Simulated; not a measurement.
# A failed many-body run on Sr2Nb2O7 (Cmc2_1)

Aim: the G0W0 gap of Sr2Nb2O7 (Cmc2_1). The first input has a fault.

Program: an electronic-structure code. Level of theory: G0W0 on LDA, plane waves, PAW. Results are calculated unless marked as measured.

## 1. Set-up

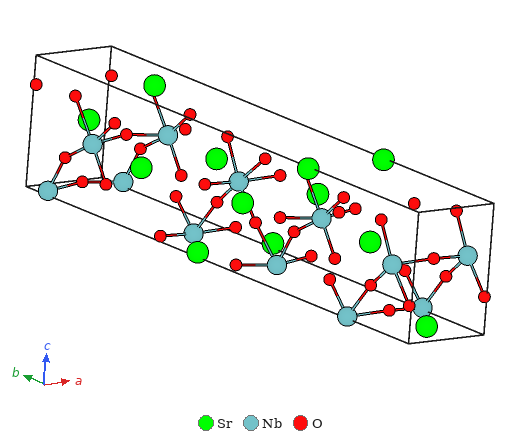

The starting structure, seen slightly off an axis (strontium green, niobium teal, oxygen red). This picture shows the conventional cell, with its axes. Some periodic images of atoms are drawn too.

Geometry: measured cell, ions relaxed with LDA. The runs that relaxed it are not among those shown. The default PAW set here is soft_2. Its files were made with PBE.

## 2. First try

File input.yaml:

```yaml
crystal:
  lattice:
    - [1.9665, -13.363, 0.0]
    - [1.9665, 13.363, 0.0]
    - [0.0, 0.0, 5.683]
  atoms:
    - { symbol: Sr, position: [0.5521877735, 0.4478122265, 0.5350979701] }
    - { symbol: Sr, position: [0.4478122265, 0.5521877735, 0.0350979701] }
    - { symbol: Sr, position: [0.2884570159, 0.7115429841, 0.4875494494] }
    - { symbol: Sr, position: [0.7115429841, 0.2884570159, 0.9875494494] }
    - { symbol: Nb, position: [0.1606484813, 0.8393515187, 0.5150898079] }
    - { symbol: Nb, position: [0.8393515187, 0.1606484813, 0.0150898079] }
    - { symbol: Nb, position: [0.9434264842, 0.0565735158, 0.5349215033] }
    - { symbol: Nb, position: [0.0565735158, 0.9434264842, 0.0349215033] }
    - { symbol: O, position: [0.0935471133, 0.9064528867, 0.3315407553] }
    - { symbol: O, position: [0.9064528867, 0.0935471133, 0.8315407553] }
    - { symbol: O, position: [0.2020724294, 0.7979275706, 0.2582045411] }
    - { symbol: O, position: [0.7979275706, 0.2020724294, 0.7582045411] }
    - { symbol: O, position: [0.5473132226, 0.4526867774, 0.0581390819] }
    - { symbol: O, position: [0.4526867774, 0.5473132226, 0.5581390819] }
    - { symbol: O, position: [0.9940311537, 0.0059688463, 0.2826369759] }
    - { symbol: O, position: [0.0059688463, 0.9940311537, 0.7826369759] }
    - { symbol: O, position: [0.8925161746, 0.1074838254, 0.3171551388] }
    - { symbol: O, position: [0.1074838254, 0.8925161746, 0.8171551388] }
    - { symbol: O, position: [0.3501854685, 0.6498145315, 0.0412420124] }
    - { symbol: O, position: [0.6498145315, 0.3501854685, 0.5412420124] }
    - { symbol: O, position: [0.7875113644, 0.2124886356, 0.234822764] }
    - { symbol: O, position: [0.2124886356, 0.7875113644, 0.734822764] }
kpoints:
  mp_grid: { grid: [4, 4, 2] }
hamiltonian:
  xc: lda
scf:
  occupations: { method: fixed }
gw:
  n_empty_bands: 315
  ecut_chi: 60
  qp_bands: [v4, c4]
  qp_kpoints: band_edges
  screening: { model: contour_deformation }
magnetization:
  spin_polarized: true
```

Launch:

```sh
$ dft run input.yaml --threads 24 --pin off --max-ram 82944MiB --backend cuda --events-out ev --progress --plain --runs-dir out --devices 1 --max-vram 78GiB
```

Numbers of over 12 decimals in the logs are rounded to 6 here.

The program printed:

```text
Error: gw: with magnetization.spin_polarized: true — the χ₀/Σ pipeline is wired for the unpolarised channel only — the per-channel sum is not implemented; use an unpolarised deck
```

The job ended after 0.03 s (24 threads of Arm Neoverse V2, shared host; peak memory 0.018 GiB).

Q: What is the fault?

The input was rejected at the start.

The program's message: “Error: gw: with magnetization.spin_polarized: true — the χ₀/Σ pipeline is wired for the unpolarised channel only — the per-channel sum is not implemented; use an unpolarised deck”

The fault: spin polarisation. The physics allows it, but this program's G0W0 serves unpolarised insulators alone.

## 3. A better input

Now the one-shot GW correction: screening in the RPA, then the self-energy of the levels asked for.

input.yaml: that of step 2 with these lines changed.

```diff
@@ -35,4 +35,4 @@
 gw:
-  n_empty_bands: 315
-  ecut_chi: 60
+  n_empty_bands: 414
+  ecut_chi: 72
   qp_bands: [v4, c4]
@@ -40,3 +40 @@
   screening: { model: contour_deformation }
-magnetization:
-  spin_polarized: true
```

The program printed:

```text
GPUs: using 1 of 1 available (devices: 1).
[...]
Crystal: 22 atoms, lattice volume = 298.680 Å³
Basis set: ecut = 420 eV, 5889 PW (Γ)
Bands: 110, of which v1, the nominal top of the filled ones, is band 88 counted from 1 (87 counted from 0)
Symmetry: 4 space group operations
[...]
k-points: 14 of 32
[...]
SCF iter   1: F=—  HF=-39353.000056 eV  |F-HF|=—  |Δ(HF+E_count)|=         —  Δρ=1.81e-2  dr2=1.01e0  ethr=1.77e-3  ⟨swp⟩=5.0  Hψ=6099  notcnv=0  defer=276
[...]
SCF iter   6: F=—  HF=-39352.785454 eV  |F-HF|=—  |Δ(HF+E_count)|=   2.19e-6  Δρ=1.23e-4  dr2=6.75e-5  ethr=1.50e-7  ⟨swp⟩=2.1  Hψ=2417  notcnv=0  defer=271
[...]
SCF iter   9: F=—  HF=-39352.785446 eV  |F-HF|=—  |Δ(HF+E_count)|=   7.60e-8  Δρ=1.08e-5  dr2=4.02e-7  ethr=1.76e-9  ⟨swp⟩=2.0  Hψ=2021  notcnv=0  defer=239
[...]
NSCF: frozen V_eff on 14 k-points
[...]
SCF converged after 11 iterations
[...]
6    92     12.6719   -14.0741    -5.0000   -20.7575  0.7666    14.4111    14.3553  root
     7    85      7.8714   -25.6446     4.7375   -20.7719  0.7418     7.7358     7.7361  root
     7    86      7.8714   -25.6446     4.7375   -20.7719  0.7418     7.7358     7.7361  root
     7    87      8.0333   -25.7319     4.7636   -20.8714  0.7422     7.9363     7.9365  root
     7    88      8.0333   -25.7319     4.7636   -20.8714  0.7422     7.9363     7.9365  root
     7    89     12.4450   -14.5022    -4.6379   -20.8310  0.7730    14.1846    14.1359  root
     7    90     12.4450   -14.5022    -4.6379   -20.8310  0.7730    14.1846    14.1359  root
     7    91     12.7458   -14.8157    -4.9276   -21.4243  0.7596    14.4864    14.4268  root
[...]
13    89     11.0974   -13.9813    -4.2814   -19.8136  0.7836    12.6803    12.6483  root
    13    90     11.0974   -13.9813    -4.2814   -19.8136  0.7836    12.6803    12.6483  root
    13    91     11.7062   -13.9543    -4.4309   -19.9979  0.7804    13.3574    13.3189  root
    13    92     11.7062   -13.9543    -4.4309   -19.9979  0.7804    13.3574    13.3189  root
```

Run time: 28 s. Hardware: 1 × NVIDIA GB200 (shared by 2 runs) with 24 threads; peak memory 2.6 GiB.

Reading the cycles: dr2 is the Hartree energy of the density residual (eV), the measure of convergence; HF is the Harris–Foulkes estimate of the energy, which meets the free energy F at convergence.

Numbers from this step:

```
bands summed                                 : 502
RPA ε∞ on this mesh (eigenvalues)            : 4.438, 4.908, 4.939
plane waves in the screening matrix          : 407
q-points in the mesh                         : 32
G0W0 gap on the mesh                         : 4.273 eV
k of the valence top                         : 0, -0.5, 0
k of the conduction bottom                   : 0, 0, 0
starting gap on the mesh                     : 2.652 eV
Z at the valence top                         : 0.7428
Z at the conduction bottom                   : 0.7904
least direct G0W0 gap on the computed points : 4.418 eV
```

The gap on the mesh goes from 2.65 eV to 4.27 eV, a correction of +1.62 eV. Between the two edge states, bare exchange in place of the xc potential would open the gap by 10.68 eV, and correlation takes back 9.05 eV.

## 4. Results

```
first try  : refused after 0.03 s
better run : G0W0 gap on the mesh 4.27 eV (4×4×2 mesh, 414 empty bands, screening to 72 eV)
```

**Reading.** The second run differs in: empty bands, screening cutoff (eV) and spin polarised. Bands and cutoff are finite, so the gap is not at the basis limit. The miss can reach some tenths of an eV and take either sign; the mesh is an error of its own. The 4×4×2 mesh is coarse for this cell (its supercell is 11 Å along the shortest edge). The RPA ε∞ on it, from the LDA start, is 4.44, 4.91 and 4.94; such meshes misread the long-range screening, most where the gap is narrow. The many-body steps are scalar-relativistic: spin-orbit coupling is not in them.

[Paths, hosts, dates, memory and timing lines, banners, echoed tables and standing remarks are left out of the program output.]

[Logs are printed without paths, hosts, clocks, repeated set-up lines and the standing remarks that a program may print on its own settings, such as how far it seeks lower states.]

[Runs of the session that timed out or met a known fault of the program may be left out.]

[Cells called generated may have been cut or substituted from an entry of the Crystallography Open Database or the Materials Project.]

[Hosts, paths, dates, database ids (printed as entryN), source tags and the programs' standing remarks are cut or masked in the printed files.]
